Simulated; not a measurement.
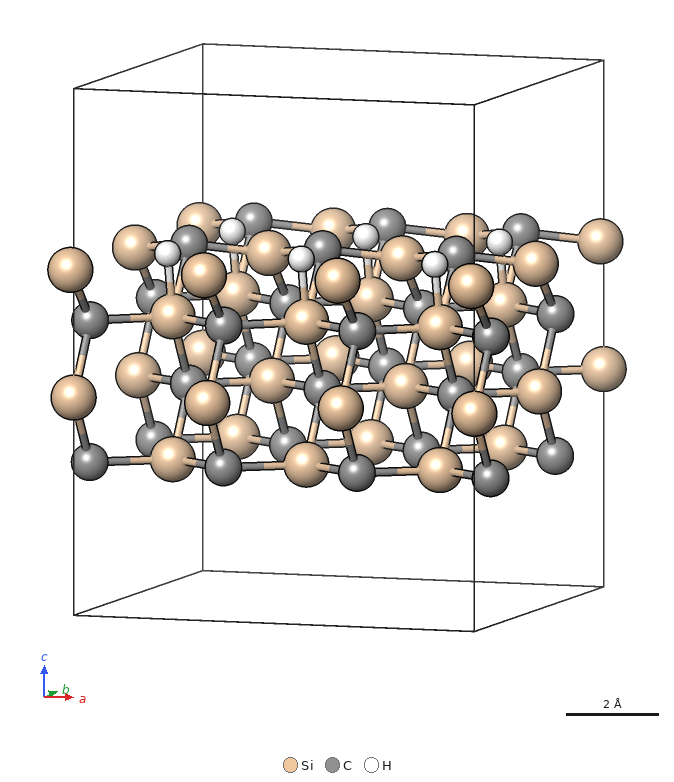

The input geometry (ball-and-stick view of the 3 × 2 repeat of the cell, with the vacuum cut short, seen slightly off an axis).

## Geometry relaxation, with input and output: C4HSi4 (part 1 of 3)

- system: C4HSi4 (slab, 9 atoms in the cell)
- method: DFT PBE, scalar-relativistic, plane waves, PAW, PAW set soft_1, spin-polarised

The structure derives from an entry of the Crystallography Open Database. The input holds or restrains some coordinates.

## The input
```yaml
crystal:
  lattice:
    - [3.0967389835, 0.0, 0.0]
    - [0.0, 4.3794502696, 0.0]
    - [0.0, 0.0, 20.1332068409]
  atoms:
    - { symbol: Si, position: [0.5, 0.5, 0.1986767449] }
    - { symbol: C, position: [0.0, 0.25, 0.1986767449] }
    - { symbol: Si, position: [0.0, 0.0, 0.2755829975] }
    - { symbol: C, position: [0.5, 0.75, 0.2755829975] }
    - { symbol: Si, position: [0.5, 0.4971399929, 0.3554907356] }
    - { symbol: C, position: [0.0, 0.2559423736, 0.3541649052] }
    - { symbol: Si, position: [0.0, 0.9498903522, 0.4168952508] }
    - { symbol: C, position: [0.5, 0.7547379257, 0.4288043583] }
    - { symbol: H, position: [0.5, 1.4214045924, 0.4261287112], spin: 1.0 }
basis:
  ecutwfc: 420
kpoints:
  mp_grid: { grid: [9, 6, 1] }
hamiltonian:
  xc: pbe
  pseudopotentials: { kind: paw, paw: { folder: soft_1 } }
scf:
  occupations: { method: gaussian, width: 0.05 }
output:
  forces: true
  eigenvalues: true
  populations: true
magnetization:
  spin_polarized: true
relax:
  adjacent_minimum: "off"
  f_tol: 0.025
  max_steps: 16
  constraints: [{ sites: [0, 1, 2, 3, 4, 5, 6, 7] }, { sites: [8], fix: xy }]
efield:
  axis: 3
  dipole_correction: true
  ramp_width: 0.04
```

Command:
```bash
dft run input.yaml --threads 2 --pin off --max-ram 6144MiB --backend cpu --events-out ev --progress --plain --runs-dir out
```

## Output
```
Engine: dft, x86_64-unknown-linux-gnu
Pseudopotentials: kind: paw
Pseudopotential: Si, paw, valence charge 4, recommended cutoff 420 eV (normal), [file]
Pseudopotential: C, paw, valence charge 4, recommended cutoff 420 eV (normal), [file]
Pseudopotential: H, paw, valence charge 1, recommended cutoff 420 eV (normal), [file]
Functional definition: PBE
  parameter kappa = 0.804
  parameter beta = 0.06672455060314922
  exchange = pbe_x(kappa = kappa, mu = beta*pi^2/3)
  correlation = pbe_c(beta = beta)
Crystal: 9 atoms, lattice volume = 273.047 Å³
Basis set: ecut = 420 eV, 5299 PW (Γ), exchange–correlation on 48×60×270 points (8 copies of the dense FFT grid, shifted against one another)
Bands: 26, of which v1, the nominal top of the filled ones, is band 17 counted from 1 (16 counted from 0)
Symmetry: 2 space group operations
k-points: 20 of 54 (time reversal used)
Non-local potential: Si, projectors of the file, l = 0: 2, l = 1: 2, l = 2: 1
Non-local potential: C, projectors of the file, l = 0: 2, l = 1: 2, l = 2: 1
Non-local potential: H, projectors of the file, l = 0: 2, l = 1: 1
PAW form: soft (Blöchl's): semilocal exchange-correlation on the pseudo side does not see the compensation charge
PAW one-centre angular grid: Si, 110 points (default); XC on 64 Gauss nodes
PAW one-centre angular grid: C, 110 points (default); XC on 64 Gauss nodes
PAW one-centre angular grid: H, 110 points (default); XC on 64 Gauss nodes
Initial density: superposition of atomic densities (neutral atoms: chi_scale 0, normalization atom)
Starting moments: Σ|m| = 1 μB on 1 of 9 sites
Initial wavefunctions: pseudopotential atomic-orbital guess
Functional: x = pbe(κ = 0.804, μ = 0.2195149727645171), c = pbe(β = 0.06672455060314922)
SCF iter   1: F=—  HF=-3564.840624 eV  |F-HF|=—  |Δ(HF+E_count)|=         —  Δρ=4.34e-2 (↑4.34e-2 ↓4.26e-2)  dr2=2.99e1  dr2_m=1.19e-1  M=0.700 μB ∫|m|=0.708 μB  β_m=0.30  ethr=3.10e-3  p=0.000 e·Å  D=8.09e-7 V/Å  ΔV_dip=-0.00 eV  dr2_dipole=3.75e-3  V_vac-E_F(+/−)=6.97/6.97 eV  ⟨swp⟩=10.8  Hψ=8194  notcnv=0  defer=25
efield: sawtooth ramp at fractional position 0.7937 (placed from the atoms, in the widest stretch of the axis that holds none; the zero of the levels goes with the place), width 0.0400; the density the first Hamiltonian is built on has a dipole p = 0.000 e·Å; the dipole correction subtracts the counter field D = 8.09e-7 V/Å, which shifts the + side's vacuum level by -0.00 eV against the − side's; the planar-averaged density in the ramp window peaks in size at 1.2e-6 e/Å³
preconditioner: auto → LDOS  [metal: Δε(μ)=0.043 eV  Ē_g=12.064 eV  σ=0.050 eV  W_gap=0.46  n_scr=30 (ndim 8)  ℏωp=12.9 eV  f_vac=0.565  D(μ)=1.69/eV (n_scr^D=6)]
spin=Collinear: LDOS preconditioning applied to the charge; magnetization (m = ρ↑ − ρ↓) channel mixes plain (no charge-response kernel on spin).
SCF iter   2: F=—  HF=-3558.588387 eV  |F-HF|=—  |Δ(HF+E_count)|=    6.25e0  Δρ=2.22e-2 (↑2.18e-2 ↓2.22e-2)  dr2=7.51e0  dr2_m=1.23e-1  M=0.484 μB ∫|m|=0.512 μB  β_m=0.30  ethr=3.10e-3  p=-0.053 e·Å  D=-3.50e-2 V/Å  ΔV_dip=0.70 eV  dr2_dipole=4.43e-1  V_vac-E_F(+/−)=5.92/5.21 eV  ⟨swp⟩=5.0  Hψ=2938  notcnv=0  defer=180  κ⁻¹=1.0e0(r=1)
SCF iter   3: F=—  HF=-3557.323338 eV  |F-HF|=—  |Δ(HF+E_count)|=    1.27e0  Δρ=1.30e-2 (↑1.29e-2 ↓1.30e-2)  dr2=3.49e0  dr2_m=9.58e-2  M=0.443 μB ∫|m|=0.472 μB  β_m=0.30  ethr=3.10e-3  p=-0.032 e·Å  D=-2.11e-2 V/Å  ΔV_dip=0.43 eV  dr2_dipole=8.61e-1  V_vac-E_F(+/−)=5.08/4.66 eV  ⟨swp⟩=3.5  Hψ=2302  notcnv=0  defer=146  κ⁻¹=2.1e-2(r=2)
SCF iter   4: F=—  HF=-3557.060809 eV  |F-HF|=—  |Δ(HF+E_count)|=   2.63e-1  Δρ=8.64e-3 (↑8.13e-3 ↓8.64e-3)  dr2=8.27e-1  dr2_m=5.96e-2  M=0.359 μB ∫|m|=0.388 μB  β_m=0.30  ethr=3.10e-3  p=0.075 e·Å  D=4.96e-2 V/Å  ΔV_dip=-1.00 eV  dr2_dipole=2.94e-3  V_vac-E_F(+/−)=4.14/5.13 eV  ⟨swp⟩=3.5  Hψ=2219  notcnv=0  defer=148  κ⁻¹=9.0e-3(r=3)
SCF iter   5: F=—  HF=-3556.948701 eV  |F-HF|=—  |Δ(HF+E_count)|=   1.12e-1  Δρ=4.99e-3 (↑4.99e-3 ↓4.86e-3)  dr2=1.40e-1  dr2_m=4.13e-2  M=0.374 μB ∫|m|=0.406 μB  β_m=0.30  ethr=2.51e-3  p=0.067 e·Å  D=4.42e-2 V/Å  ΔV_dip=-0.89 eV  dr2_dipole=2.23e-2  V_vac-E_F(+/−)=3.83/4.72 eV  ⟨swp⟩=4.0  Hψ=2104  notcnv=0  defer=161  κ⁻¹=4.9e-3(r=4)
SCF iter   6: F=—  HF=-3556.973428 eV  |F-HF|=—  |Δ(HF+E_count)|=   2.47e-2  Δρ=3.48e-3 (↑3.43e-3 ↓3.48e-3)  dr2=3.70e-2  dr2_m=2.51e-2  M=0.353 μB ∫|m|=0.385 μB  β_m=0.30  ethr=4.26e-4  p=0.071 e·Å  D=4.68e-2 V/Å  ΔV_dip=-0.94 eV  dr2_dipole=6.37e-3  V_vac-E_F(+/−)=3.85/4.79 eV  ⟨swp⟩=3.0  Hψ=1662  notcnv=0  defer=160  κ⁻¹=3.4e-4(r=5)
SCF iter   7: F=—  HF=-3556.991818 eV  |F-HF|=—  |Δ(HF+E_count)|=   1.84e-2  Δρ=2.60e-3 (↑2.60e-3 ↓2.57e-3)  dr2=4.62e-3  dr2_m=1.56e-2  M=0.338 μB ∫|m|=0.373 μB  β_m=0.30  ethr=1.12e-4  p=0.077 e·Å  D=5.08e-2 V/Å  ΔV_dip=-1.02 eV  dr2_dipole=1.51e-4  V_vac-E_F(+/−)=3.77/4.80 eV  ⟨swp⟩=3.5  Hψ=1690  notcnv=0  defer=160  κ⁻¹=2.6e-5(r=6)
SCF iter   8: F=—  HF=-3557.002989 eV  |F-HF|=—  |Δ(HF+E_count)|=   1.12e-2  Δρ=2.03e-3 (↑1.99e-3 ↓2.03e-3)  dr2=9.30e-4  dr2_m=1.00e-2  M=0.324 μB ∫|m|=0.361 μB  β_m=0.30  ethr=1.40e-5  p=0.076 e·Å  D=5.02e-2 V/Å  ΔV_dip=-1.01 eV  dr2_dipole=1.29e-4  V_vac-E_F(+/−)=3.78/4.79 eV  ⟨swp⟩=2.5  Hψ=1761  notcnv=0  defer=160  κ⁻¹=3.5e-6(r=7)
SCF iter   9: F=—  HF=-3557.009963 eV  |F-HF|=—  |Δ(HF+E_count)|=   6.97e-3  Δρ=1.64e-3 (↑1.63e-3 ↓1.64e-3)  dr2=1.20e-3  dr2_m=6.58e-3  M=0.311 μB ∫|m|=0.351 μB  β_m=1.20  ethr=2.82e-6  p=0.075 e·Å  D=4.97e-2 V/Å  ΔV_dip=-1.00 eV  dr2_dipole=3.10e-4  V_vac-E_F(+/−)=3.78/4.78 eV  ⟨swp⟩=2.0  Hψ=1583  notcnv=0  defer=160
Mixer restart at iter 9: flushing history
spin-set hold released at iteration 9 (site moments contracting): the magnetisation degrees of freedom join the quasi-Newton model from the next iteration; the mixer history was flushed
SCF iter  10: F=—  HF=-3557.022279 eV  |F-HF|=—  |Δ(HF+E_count)|=   1.23e-2  Δρ=7.07e-4 (↑7.07e-4 ↓4.90e-4)  dr2=6.89e-3  dr2_m=7.15e-4  M=0.259 μB ∫|m|=0.313 μB  β_m=0.36  ethr=2.82e-6  p=0.075 e·Å  D=4.97e-2 V/Å  ΔV_dip=-1.00 eV  dr2_dipole=2.39e-3  V_vac-E_F(+/−)=3.78/4.78 eV  ⟨swp⟩=3.0  Hψ=2262  notcnv=0  defer=160
density mixer auto → msr1: a metal under ldos (density of states about μ 0.92 of a free-electron gas's, 30 screened modes)
SCF iter  11: F=—  HF=-3557.022906 eV  |F-HF|=—  |Δ(HF+E_count)|=   6.27e-4  Δρ=6.74e-4 (↑6.74e-4 ↓5.10e-4)  dr2=5.23e-3  dr2_m=7.44e-4  M=0.256 μB ∫|m|=0.311 μB  β_m=0.68  ethr=2.82e-6  p=0.075 e·Å  D=4.98e-2 V/Å  ΔV_dip=-1.00 eV  dr2_dipole=1.85e-3  V_vac-E_F(+/−)=3.78/4.79 eV  ⟨swp⟩=1.0  Hψ=901  notcnv=0  defer=160
SCF iter  12: F=—  HF=-3557.025728 eV  |F-HF|=—  |Δ(HF+E_count)|=   2.82e-3  Δρ=1.86e-4 (↑1.86e-4 ↓1.53e-4)  dr2=5.22e-4  dr2_m=4.43e-5  M=0.205 μB ∫|m|=0.284 μB  β_m=0.83  ethr=2.82e-6  p=0.077 e·Å  D=5.12e-2 V/Å  ΔV_dip=-1.03 eV  dr2_dipole=1.98e-4  V_vac-E_F(+/−)=3.78/4.81 eV  ⟨swp⟩=3.4  Hψ=2176  notcnv=0  defer=160
SCF iter  13: F=—  HF=-3557.026165 eV  |F-HF|=—  |Δ(HF+E_count)|=   4.37e-4  Δρ=8.39e-5 (↑8.39e-5 ↓5.03e-5)  dr2=1.71e-4  dr2_m=5.80e-6  M=0.198 μB ∫|m|=0.286 μB  β_m=0.91  ethr=1.58e-6  p=0.078 e·Å  D=5.19e-2 V/Å  ΔV_dip=-1.05 eV  dr2_dipole=7.22e-5  V_vac-E_F(+/−)=3.77/4.82 eV  ⟨swp⟩=2.3  Hψ=1610  notcnv=0  defer=160
SCF iter  14: F=—  HF=-3557.026177 eV  |F-HF|=—  |Δ(HF+E_count)|=   1.17e-5  Δρ=3.53e-5 (↑3.53e-5 ↓3.48e-5)  dr2=1.40e-5  dr2_m=1.90e-6  M=0.196 μB ∫|m|=0.290 μB  β_m=0.95  ethr=4.73e-8  p=0.079 e·Å  D=5.26e-2 V/Å  ΔV_dip=-1.06 eV  dr2_dipole=3.85e-6  V_vac-E_F(+/−)=3.77/4.83 eV  ⟨swp⟩=18.7  Hψ=9356  notcnv=0
SCF iter  15: F=—  HF=-3557.026185 eV  |F-HF|=—  |Δ(HF+E_count)|=   8.11e-6  Δρ=2.37e-5 (↑2.37e-5 ↓2.15e-5)  dr2=3.33e-6  dr2_m=9.98e-7  M=0.198 μB ∫|m|=0.292 μB  β_m=0.95  ethr=4.26e-8  p=0.079 e·Å  D=5.27e-2 V/Å  ΔV_dip=-1.06 eV  dr2_dipole=6.77e-8  V_vac-E_F(+/−)=3.77/4.83 eV  ⟨swp⟩=11.3  Hψ=5403  notcnv=0
SCF iter  16: F=—  HF=-3557.026189 eV  |F-HF|=—  |Δ(HF+E_count)|=   3.84e-6  Δρ=1.01e-5 (↑9.96e-6 ↓1.01e-5)  dr2=8.38e-7  dr2_m=1.93e-7  M=0.199 μB ∫|m|=0.293 μB  β_m=0.95  ethr=1.01e-8  p=0.079 e·Å  D=5.27e-2 V/Å  ΔV_dip=-1.06 eV  dr2_dipole=1.91e-7  V_vac-E_F(+/−)=3.77/4.83 eV  ⟨swp⟩=9.7  Hψ=5044  notcnv=0
SCF iter  17: F=—  HF=-3557.026190 eV  |F-HF|=—  |Δ(HF+E_count)|=   7.40e-7  Δρ=5.35e-6 (↑4.95e-6 ↓5.35e-6)  dr2=8.50e-8  dr2_m=5.26e-8  M=0.200 μB ∫|m|=0.294 μB  β_m=0.93  ethr=2.54e-9  p=0.079 e·Å  D=5.27e-2 V/Å  ΔV_dip=-1.06 eV  dr2_dipole=4.70e-9  V_vac-E_F(+/−)=3.77/4.83 eV  ⟨swp⟩=7.8  Hψ=4083  notcnv=0
SCF iter  18: F=—  HF=-3557.026190 eV  |F-HF|=—  |Δ(HF+E_count)|=   3.05e-7  Δρ=2.85e-6 (↑2.85e-6 ↓2.03e-6)  dr2=2.17e-8  dr2_m=1.28e-8  M=0.201 μB ∫|m|=0.295 μB  β_m=0.96  ethr=2.58e-10  p=0.079 e·Å  D=5.27e-2 V/Å  ΔV_dip=-1.06 eV  dr2_dipole=2.46e-10  V_vac-E_F(+/−)=3.77/4.83 eV  ⟨swp⟩=6.5  Hψ=3651  notcnv=0
SCF iter  19: F=-3557.026190 eV  HF=-3557.026190 eV  |F-HF|=2.17e-8  |Δ(HF+E_count)|=   8.01e-8  Δρ=1.60e-6 (↑1.27e-6 ↓1.60e-6)  dr2=3.11e-8  dr2_m=2.84e-9  M=0.201 μB ∫|m|=0.295 μB  ethr=6.58e-11  p=0.079 e·Å  D=5.27e-2 V/Å  ΔV_dip=-1.06 eV  dr2_dipole=6.32e-9  V_vac-E_F(+/−)=3.77/4.83 eV  ⟨swp⟩=6.1  Hψ=3239  notcnv=0
SCF 1 converged in 19 iterations: F = -3557.026190 eV  dr2 = 3.11e-8
  greatest PAW one-centre occupation: 0.665 electrons in one spin orbital (limit 2), on the C atom at site 7 (counted from 0), in its partial waves of l = 0
relax step   1: F+E_penalty+E_count = -3557.02618987 eV  Δ(F+E_penalty+E_count) = +0.000e0 eV  max|allowed force component| = 4.366e0 eV/Å  Δτ_max = 0.0000 Å  (19 SCF iters, dr2 threshold 1.56e-5 eV, accepted)
Initial density: handed on by an earlier stage of this run
Starting moments: Σ|m| = 1 μB on 1 of 9 sites; this step starts from the density that it was given
Initial wavefunctions: those handed on with the density
iter 1 solved again at ethr=5.22e-4 eV; its pass at ethr=3.10e-3 eV (dr2=1.72e-1 eV) is discarded
```

Time and hardware: a run of the PBE relaxation behind this (9 atoms in its input) took 80 s of wall time on 2 threads of Intel Xeon 6975P-C (Granite Rapids), with a peak memory of 0.65 GiB. The host was shared with other jobs. The program was a development build.
